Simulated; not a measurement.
# CF3: single-point calculation

CF3, multiplicity 2, computed with UKS wB97X-V/def2-TZVPP.

The geometry comes from this level: PBE0-D4/def2-TZVP.

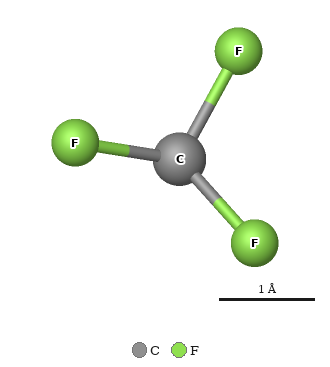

Figure 1. The structure as given in the input (ball-and-stick view, seen at a tilt).

**The input**
```yaml
crystal:
  periodic: [false, false, false]
  atoms:
    - {symbol: C, position_ang: [0.462393, -0.059635, 2.913303]}
    - {symbol: F, position_ang: [1.404614, -0.944663, 3.141514]}
    - {symbol: F, position_ang: [-0.669867, -0.409070, 3.478114]}
    - {symbol: F, position_ang: [0.833542, 1.142459, 3.287945]}
basis:
  gaussian: {orbitals: def2-TZVPP}
magnetization: {spin_polarized: true, initial_magnetization: 1}
hamiltonian: {xc: {name: wB97X-V}}
```

Run on 4 CPU threads, shared host.

Command:
```bash
dft run in.yaml --threads 4 --pin off --events-out ev --progress --plain --max-ram 66560MiB --backend cpu
```

**The program's output**
```
Functional definition: wB97X-V
  name "wB97X-V"
  cite "Mardirossian & Head-Gordon, Phys. Chem. Chem. Phys. 16, 9904 (2014) doi:10.1039/C3CP54374A"
  cite "Becke, J. Chem. Phys. 107, 8554 (1997) doi:10.1063/1.475007"
  cite "Vydrov & Van Voorhis, J. Chem. Phys. 133, 244103 (2010) doi:10.1063/1.3521275"
  parameter omega = 0.3/bohr
  parameter cx = 0.167
  parameter cx1 = 0.603
  parameter cx2 = 1.194
  parameter css0 = 0.556
  parameter css1 = -0.257
  parameter cos0 = 1.219
  parameter cos1 = -1.850
  parameter b = 6.0
  parameter c = 0.01
  exchange = spin_sum(e_x_unif_sr(omega)*poly(b97_u_x, 1 - cx, cx1, cx2)) + cx*exact_x_sr(omega) + exact_x_lr(omega)
  correlation = spin_sum(e_c_pw_same_spin*poly(b97_u_same, css0, css1))
      + integral(e_c_pw_opposite_spin*poly(b97_u_opposite, cos0, cos1)) + vv10(b, c)
648 factors; their error is unknown
120 factors; integrals over basis functions are off by at most 4.3e-6 eV
mean field evaluation 1: about -9184.4065 eV, gradient 2.7e1 eV
mean field evaluation 2: about -9184.4772 eV, gradient 2.9e1 eV
mean field evaluation 4: about -9186.6495 eV, gradient 5.5e-1 eV
mean field evaluation 8: about -9186.6764 eV, gradient 2.2e-1 eV
mean field evaluation 16: about -9186.6766 eV, gradient 3.8e-5 eV
mean field -9186.67657969 eV, -337.6041373507 hartree, gradient 3.8e-5 eV, S^2 0.751687; 0 other end points of the search recorded, 0 dependent functions left out
reference -9186.67657933 eV, -337.6041373374 hartree; 17, 16 occupied and 107, 108 virtual orbitals, 648 factors
Total energy: -9186.67657933 eV, -337.6041373374 hartree
```

**Summary**

| quantity | value |
| --- | --- |
| outcome | converged |
| total energy | −9186.6766 eV |
| ⟨S²⟩ | 0.752 |
| SCF solution under orbital rotations | stable |
| wall time | 2 s (CPU time 7.1 s) |
| peak memory | 0.84 GiB |

Hardware used: 4 threads of AMD EPYC 7R13. The machine was shared with other jobs. The program was a development build.
